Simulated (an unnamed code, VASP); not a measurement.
# CePd3: VASP beside the unnamed code

Wanted: the spread between two codes on one cell, functional and k mesh. The cell comes out of the VASP series on this material, whose earlier steps may have relaxed, scaled or displaced it; both programs get it as it stands.

Main program and level: unnamed code; plane waves, with VASP 6.6.1 beside it; relaxation of cell and atoms at LDA.

In doubt: a part-filled 4f shell, where there is one, can sit in one of many states, so energies may not be the lowest and differences between runs may mislead; derivatives with an open 4f shell can jump between states, which bears on forces and vibrations.

## (1) The starting structure

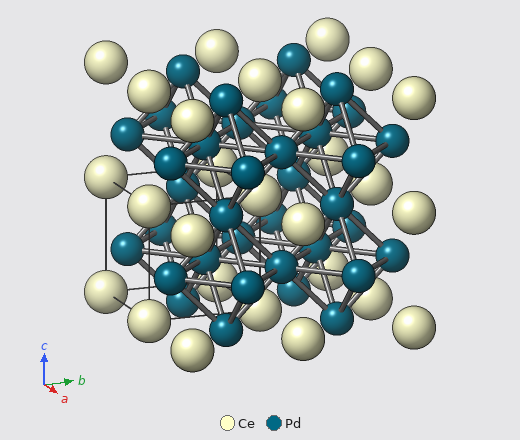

The starting structure, seen slightly off an axis (cerium light yellow, palladium blue). 2×2×2 cells are drawn. Some periodic images of atoms are drawn too.

Structure file:

```cif
data_structure
_symmetry_space_group_name_H-M 'P 1'
_symmetry_Int_Tables_number 1
_cell_length_a 4.0548
_cell_length_b 4.0548
_cell_length_c 4.0548
_cell_angle_alpha 90.000
_cell_angle_beta 90.000
_cell_angle_gamma 90.000
_cell_volume 66.66
loop_
_atom_site_label
_atom_site_type_symbol
_atom_site_fract_x
_atom_site_fract_y
_atom_site_fract_z
_atom_site_occupancy
Ce1 Ce 0.00000 0.00000 0.00000 1
Pd2 Pd 0.50000 0.50000 0.00000 1
Pd3 Pd 0.00000 0.50000 0.50000 1
Pd4 Pd 0.50000 0.00000 0.50000 1
```

## (2) the unnamed code: relaxation of cell and atoms, LDA

The unnamed code runs on its default PAW (the set named soft_2) files.

The relaxed volume is the usual yardstick between codes: its relative difference is about their pressure difference at one cell divided by the bulk modulus.

input.yaml

```yaml
crystal:
  lattice:
    - [4.0547565234, 0.0, 0.0]
    - [0.0, 4.0547565234, 0.0]
    - [0.0, 0.0, 4.0547565234]
  atoms:
    - { symbol: Ce, position: [0.0, 0.0, 0.0], spin: 1.0 }
    - { symbol: Pd, position: [0.5, 0.5, 0.0] }
    - { symbol: Pd, position: [0.0, 0.5, 0.5] }
    - { symbol: Pd, position: [0.5, 0.0, 0.5] }
hamiltonian:
  xc: lda
  pseudopotentials: { kind: paw }
magnetization:
  spin_polarized: true
kpoints:
  mp_grid: { grid: [8, 8, 8] }
scf:
  occupations: { method: methfessel_paxton, width: 0.15 }
relax:
  f_tol: 0.01
  max_steps: 60
  cell: { stress_tol: 0.05 }
output:
  forces: true
  stress: true
```

Started as:

```console
dft run input.yaml --threads 4 --pin off --max-ram 9216MiB --backend cpu --events-out ev --progress --plain --runs-dir out
```

Numbers of over 12 decimals in the logs are rounded to 6 here.

The log of the run:

```text
band count auto-derived: 43 (N_el = 66.0; filled up to band 33; 41 by the electrons, moments and atoms)
Engine: dft, aarch64-unknown-linux-gnu
Pseudopotentials: kind: paw
Pseudopotential: Ce, paw, valence charge 12, recommended cutoff 420 eV (normal), Ce.paw
Pseudopotential: Pd, paw, valence charge 18, recommended cutoff 420 eV (normal), Pd.paw
Functional definition: SPW92
  exchange = slater_x
  correlation = pw_c
Crystal: 4 atoms, lattice volume = 66.664 Å³
Basis set: ecut = 420 eV, 1309 PW (Γ)
Bands: 43, of which v1, the nominal top of the filled ones, is band 33 counted from 1 (32 counted from 0)
Symmetry: 48 space group operations
Space group: Pm-3m (ITA 221), of the structure as read, at distance tolerance 4.1e-5 Å
Magnetic group: BNS 221.92 (UNI 1594), of the structure as read, at distance tolerance 4.1e-5 Å
k-points: 35 of 512
Non-local potential: Ce, projectors of the file, l = 0: 3, l = 1: 2, l = 2: 2, l = 3: 3
Non-local potential: Pd, projectors of the file, l = 0: 2, l = 1: 2, l = 2: 2, l = 3: 1
PAW form: soft (Blöchl's): semilocal exchange-correlation on the pseudo side does not see the compensation charge
PAW frozen core: Ce, regenerated for the run's functional, and the local potential with it (the file was generated under x = pbe(κ = 0.804, μ = 0.219515), c = pbe(β = 0.066725))
PAW frozen core: Pd, regenerated for the run's functional, and the local potential with it (the file was generated under x = pbe(κ = 0.804, μ = 0.219515), c = pbe(β = 0.066725))
PAW one-centre angular grid: Ce, 590 points (default); XC on 64 Gauss nodes
PAW one-centre angular grid: Pd, 590 points (default); XC on 64 Gauss nodes
Initial density: superposition of atomic densities (chi_scale 0.1, normalization cell, long waves kept (reshape's long-wave potential 0.00 eV rms))
Starting moments: Σ|m| = 1 μB on 1 of 4 sites
Initial wavefunctions: pseudopotential atomic-orbital guess
Functional: x = slater, c = lda
SCF iter   1: F=—  HF=-26948.910390 eV  |F-HF|=—  |Δ(HF+E_count)|=         —  Δρ=1.55e-1 (↑1.54e-1 ↓1.55e-1)  dr2=7.78e1  dr2_m=4.78e-1  M=0.042 μB ∫|m|=0.151 μB  β_m=0.30  ethr=3.10e-3  ⟨swp⟩=5.1  Hψ=10101  notcnv=0
Mixer restart at iter 1: flushing history
preconditioner: auto → Kerker (q_TF=auto, 2.724 Å⁻¹)  [metal: Δε(μ)=0.031 eV  Ē_g=7.172 eV  σ=0.150 eV  W_gap=0.12  n_scr=26 (ndim 8)  ℏωp=28.8 eV  f_vac=0.001  D(μ)=1.69/eV (n_scr^D=6)]
spin=Collinear: Kerker preconditioning applied to the charge; magnetization (m = ρ↑ − ρ↓) channel mixes plain (no charge-response kernel on spin).
SCF iter   2: F=—  HF=-26937.090615 eV  |F-HF|=—  |Δ(HF+E_count)|=    1.18e1  Δρ=6.63e-2 (↑6.63e-2 ↓6.54e-2)  dr2=1.05e1  dr2_m=2.26e-1  M=0.037 μB ∫|m|=0.123 μB  β_m=0.39  ethr=3.10e-3  ⟨swp⟩=2.9  Hψ=6770  notcnv=0  defer=71
SCF iter   3: F=—  HF=-26934.788552 eV  |F-HF|=—  |Δ(HF+E_count)|=    2.30e0  Δρ=2.63e-2 (↑2.38e-2 ↓2.63e-2)  dr2=7.81e-1  dr2_m=3.55e-2  M=0.099 μB ∫|m|=0.149 μB  β_m=0.58  ethr=3.10e-3  ⟨swp⟩=3.4  Hψ=6299  notcnv=0  defer=5
SCF iter   4: F=—  HF=-26934.608910 eV  |F-HF|=—  |Δ(HF+E_count)|=   1.80e-1  Δρ=4.98e-3 (↑4.96e-3 ↓4.98e-3)  dr2=3.72e-2  dr2_m=7.03e-4  M=0.128 μB ∫|m|=0.165 μB  β_m=0.72  ethr=1.18e-3  ⟨swp⟩=2.9  Hψ=5467  notcnv=1  defer=5
SCF iter   5: F=—  HF=-26934.616797 eV  |F-HF|=—  |Δ(HF+E_count)|=   7.89e-3  Δρ=2.06e-3 (↑2.06e-3 ↓1.84e-3)  dr2=1.67e-2  dr2_m=1.77e-5  M=0.127 μB ∫|m|=0.161 μB  β_m=0.86  ethr=5.64e-5  ⟨swp⟩=2.0  Hψ=5894  notcnv=0  defer=5
SCF iter   6: F=—  HF=-26934.622728 eV  |F-HF|=—  |Δ(HF+E_count)|=   5.93e-3  Δρ=1.60e-3 (↑1.60e-3 ↓1.01e-3)  dr2=9.73e-3  dr2_m=1.78e-4  M=0.134 μB ∫|m|=0.170 μB  β_m=0.88  ethr=2.53e-5  ⟨swp⟩=2.0  Hψ=5079  notcnv=0  defer=5
SCF iter   7: F=—  HF=-26934.622253 eV  |F-HF|=—  |Δ(HF+E_count)|=   4.75e-4  Δρ=7.26e-4 (↑7.26e-4 ↓5.71e-4)  dr2=2.89e-3  dr2_m=1.98e-5  M=0.137 μB ∫|m|=0.172 μB  β_m=0.94  ethr=1.47e-5  ⟨swp⟩=1.9  Hψ=4193  notcnv=0  defer=4
SCF iter   8: F=—  HF=-26934.621536 eV  |F-HF|=—  |Δ(HF+E_count)|=   7.17e-4  Δρ=4.36e-4 (↑2.55e-4 ↓4.36e-4)  dr2=9.56e-5  dr2_m=5.43e-5  M=0.144 μB ∫|m|=0.181 μB  β_m=0.89  ethr=4.38e-6  ⟨swp⟩=2.0  Hψ=4966  notcnv=0  defer=3
SCF iter   9: F=—  HF=-26934.621642 eV  |F-HF|=—  |Δ(HF+E_count)|=   1.06e-4  Δρ=1.62e-4 (↑8.18e-5 ↓1.62e-4)  dr2=7.90e-6  dr2_m=7.92e-6  M=0.145 μB ∫|m|=0.183 μB  β_m=0.94  ethr=1.45e-7  ⟨swp⟩=2.0  Hψ=5064  notcnv=0  defer=3
SCF iter  10: F=—  HF=-26934.589591 eV  |F-HF|=—  |Δ(HF+E_count)|=         —  Δρ=3.87e-3 (↑1.92e-3 ↓3.87e-3)  dr2=2.87e-3  dr2_m=5.04e-3  M=0.209 μB ∫|m|=0.247 μB  β_m=0.94  ethr=1.20e-8  ⟨swp⟩=2.0  Hψ=5269  notcnv=0  defer=3
Mixer restart at iter 10: flushing history
iteration 10: the input's own smearing fills from here on; a Gaussian of 0.15 eV has filled iterations ahead of it
SCF iter  11: F=—  HF=-26934.593947 eV  |F-HF|=—  |Δ(HF+E_count)|=   4.36e-3  S|Δr|=    0.00e0  Δρ=5.83e-3 (↑5.83e-3 ↓1.01e-3)  dr2=3.83e-2  dr2_m=3.83e-3  M=0.249 μB ∫|m|=0.309 μB  β_m=0.77  ethr=1.20e-8  ⟨swp⟩=4.0  Hψ=8968  notcnv=0  defer=3  recentre
SCF iter  12: F=—  HF=-26934.593105 eV  |F-HF|=—  |Δ(HF+E_count)|=   8.42e-4  S|Δr|=    0.00e0  Δρ=3.69e-3 (↑1.82e-3 ↓3.69e-3)  dr2=2.64e-2  dr2_m=5.93e-4  M=0.229 μB ∫|m|=0.283 μB  β_m=0.81  ethr=1.20e-8  ⟨swp⟩=4.0  Hψ=9772  notcnv=0  defer=3
SCF iter  13: F=—  HF=-26934.590908 eV  |F-HF|=—  |Δ(HF+E_count)|=   2.20e-3  S|Δr|=    0.00e0  Δρ=1.25e-3 (↑1.25e-3 ↓1.05e-3)  dr2=3.75e-4  dr2_m=7.15e-4  M=0.235 μB ∫|m|=0.316 μB  β_m=0.70  ethr=1.20e-8  ⟨swp⟩=3.4  Hψ=8630  notcnv=0  defer=2
SCF iter  14: F=—  HF=-26934.590961 eV  |F-HF|=—  |Δ(HF+E_count)|=   5.34e-5  S|Δr|=    0.00e0  Δρ=1.17e-4 (↑8.39e-5 ↓1.17e-4)  dr2=2.23e-5  dr2_m=2.64e-6  M=0.237 μB ∫|m|=0.311 μB  β_m=0.79  ethr=1.20e-8  ⟨swp⟩=3.1  Hψ=6993  notcnv=0  defer=2
SCF iter  15: F=—  HF=-26934.590963 eV  |F-HF|=—  |Δ(HF+E_count)|=   1.37e-6  S|Δr|=    0.00e0  Δρ=1.06e-4 (↑1.06e-4 ↓7.63e-5)  dr2=1.02e-6  dr2_m=5.05e-6  M=0.238 μB ∫|m|=0.312 μB  β_m=0.89  ethr=1.20e-8  ⟨swp⟩=2.0  Hψ=4424  notcnv=0  defer=2
SCF iter  16: F=—  HF=-26934.590964 eV  |F-HF|=—  |Δ(HF+E_count)|=   8.10e-7  S|Δr|=    0.00e0  Δρ=2.55e-5 (↑2.47e-5 ↓2.55e-5)  dr2=2.86e-9  dr2_m=3.84e-7  M=0.238 μB ∫|m|=0.313 μB  β_m=0.86  ethr=1.52e-10  ⟨swp⟩=3.2  Hψ=11530  notcnv=0
SCF iter  17: F=—  HF=-26934.590964 eV  |F-HF|=—  |Δ(HF+E_count)|=   5.35e-8  S|Δr|=    0.00e0  Δρ=1.29e-5 (↑1.29e-5 ↓9.94e-6)  dr2=6.95e-9  dr2_m=7.97e-8  M=0.238 μB ∫|m|=0.313 μB  β_m=0.93  ethr=4.33e-12  ⟨swp⟩=3.0  Hψ=7056  notcnv=0
iter 18 did not close the SCF: its close was put off for a magnetic moment that had not settled (scf_convergence_deferred on its scf_iter line)
SCF iter  18: F=-26934.590964 eV  HF=-26934.590964 eV  |F-HF|=4.44e-10  |Δ(HF+E_count)|=   1.12e-8  S|Δr|=    0.00e0  Δρ=2.17e-6 (↑2.14e-6 ↓2.17e-6)  dr2=3.05e-11  dr2_m=2.83e-9  M=0.238 μB ∫|m|=0.313 μB  β_m=0.96  ethr=4.33e-12  ⟨swp⟩=3.0  Hψ=5522  notcnv=0
SCF iter  19: F=-26934.590964 eV  HF=-26934.590964 eV  |F-HF|=9.09e-11  |Δ(HF+E_count)|=  6.18e-11  S|Δr|=    0.00e0  Δρ=3.18e-7 (↑7.23e-8 ↓3.18e-7)  dr2=9.68e-11  dr2_m=1.78e-11  M=0.238 μB ∫|m|=0.313 μB  ethr=1.00e-12  ⟨swp⟩=1.5  Hψ=7343  notcnv=0
SCF 1 converged in 19 iterations: F = -26934.590964 eV  dr2 = 9.68e-11
  greatest PAW one-centre occupation: 0.998 electrons in one spin orbital (limit 2), on the Pd atom at site 3 (counted from 0), in its partial waves of l = 0
relax step   1: F+E_penalty+E_count = -26934.59096358 eV  Δ(F+E_penalty+E_count) = +0.000e0 eV  max|allowed force component| = 7.494e-28 eV/Å  Δτ_max = 0.0000 Å  P = -0.350 GPa  Ω = 66.664 Å³  (19 SCF iters, dr2 threshold 1.00e-7 eV, accepted)
[...]
relax step   2: F+E_penalty+E_count = -26934.59069138 eV  Δ(F+E_penalty+E_count) = +2.722e-4 eV  max|allowed force component| = 9.729e-30 eV/Å  Δτ_max = 0.0000 Å  P = +0.658 GPa  Ω = 66.267 Å³  energy of the carried Pulay correction = +1.033e-4 eV  (6 SCF iters, dr2 threshold 3.07e-7 eV, rejected (line search))
[...]
relax step   3: F+E_penalty+E_count = -26934.59115225 eV  Δ(F+E_penalty+E_count) = -1.887e-4 eV  max|allowed force component| = 3.902e-28 eV/Å  Δτ_max = 0.0000 Å  P = -0.002 GPa  Ω = 66.526 Å³  energy of the carried Pulay correction = +3.596e-5 eV  (10 SCF iters, accepted)
[...]
relax step   4: F+E_penalty+E_count = -26934.59112380 eV  Δ(F+E_penalty+E_count) = +2.846e-5 eV  max|allowed force component| = 2.992e-28 eV/Å  Δτ_max = 0.0000 Å  P = -0.003 GPa  Ω = 66.526 Å³  stress off target by 2.55e-3 GPa  SCF on the basis re-selected at this cell (its energy is not comparable with the rows above)  (5 SCF iters)
basis re-selected at this cell: Δ(F+E_penalty+E_count) = +2.846e-5 eV, ΔP = -0.000 GPa vs the last step (what re-selecting the basis moved, of the pressure what is left beyond the Pulay correction that the steps carried, after the strain that the cell walked since its last selection, with what the two solves' SCF thresholds leave and, on support functions, any second-order correction that the steps lacked; it is no m [...]
SCF converged after 5 iterations
Stability not checked: this state was not tested for a lower state beside it, because cold or Methfessel-Paxton smearing, or corrected tetrahedra, fill the levels in a way that the test cannot read (fill_not_monotonic; see scf.lower_state_search)
Magnetization: 0.2368 μB (33.1184 up, 32.8816 down)
Absolute magnetization: 0.3109 μB (∫|ρ↑−ρ↓|, with the PAW one-centre terms)
Spin contamination: 0.0026 ħ² per cell (⟨S²⟩ above its minimum at these occupations)
Per-site moments (μB) at R_I (Å): [(0.259831, 1.181878), (-0.011163, 1.181878), (-0.011163, 1.181878), (-0.011163, 1.181878)]
Free energy (F): -26934.591124 eV
Harris-Foulkes:  -26934.591124 eV  (|F-HF|=3.64e-12)
Internal energy: -26934.622332 eV  (E = F + TS)
E sigma→0 (E₀):  -26934.598926 eV
Entropy (-TS):   0.031208 eV (7.802 meV/atom)
Fermi energy:    20.161347 eV
--- Per-component energies (eV) ---
  E_band       = -383.270202
  E_kinetic    = 1927.897252
  E_local      = -6134.979847  (includes V_loc(G=0)·N_el)
  E_nonlocal   = 623.227423
  E_hartree    = 2527.840237
  E_xc         = -731.740608
  E_vxc        = -890.481519  (∫ρ·V_xc dr)
  E_paw        = -16169.359802  (= ΣΔE_a)
  E_vpaw       = -964.614528  (= ΣTr[D̂ρ^β])
  E_aug_tail   = 0.000529  (compensation charges beyond the density's cutoff)
  E_ewald      = -8979.985068
  E_core_change = 2.477552  (= ΣΔE_core)
  E_smearing   = 0.031208  (= −TS)
  E_closure    = 0.000000  (closes the sum)
  Σ components = -26934.591124   (vs F -26934.591124, Δ=0.00e0)
--- Forces (eV/Å), atoms counted from 1 ---
  atom   1  Ce    -0.00000000    -0.00000000    -0.00000000
  atom   2  Pd     0.00000000    -0.00000000     0.00000000
  atom   3  Pd     0.00000000     0.00000000     0.00000000
  atom   4  Pd     0.00000000    -0.00000000     0.00000000
  max |Σ_I F_I| component: 9.07e-28 eV/Å
--- Stress (GPa, compression-positive) ---
       -0.002552       0.000000       0.000000
        0.000000      -0.002552       0.000000
        0.000000       0.000000      -0.002552
  P = ⅓ Tr σ = -0.0026 GPa (-0.026 kbar)
--- Relaxed structure (3 steps of the walk, 2 accepted, 1 SCFs on fresh bases) ---
  F+E_penalty+E_count = -26934.59112380 eV   max|allowed force component| = 2.992e-28 eV/Å   (the final SCF, on the basis selected at the relaxed cell)
  cell:  # Å, volume = 66.5260 Å³
    - [4.051947, 0.0, 0.0]
    - [0.0, 4.051947, 0.0]
    - [0.0, 0.0, 4.051947]
  atoms:
    - { symbol: Ce, position: [0, 0, 0] }
    - { symbol: Pd, position: [0.500000, 0.500000, 0] }
    - { symbol: Pd, position: [0, 0.500000, 0.500000] }
    - { symbol: Pd, position: [0.500000, 0, 0.500000] }
```

The job ended after 15 s (4 threads of Arm Neoverse V1, shared host; peak memory 0.49 GiB; 57 s of CPU time).

(Continued in part 2 of 2.)

[Lines on the potential files, build, host, timing and source positions are cut from VASP's logs without a mark.]

[Logs are printed without paths, hosts, clocks, repeated set-up lines and the standing remarks that a program may print on its own settings, such as how far it seeks lower states.]

[Hosts, paths, dates, database ids (printed as entryN), source tags and the programs' standing remarks are cut or masked in the printed files.]
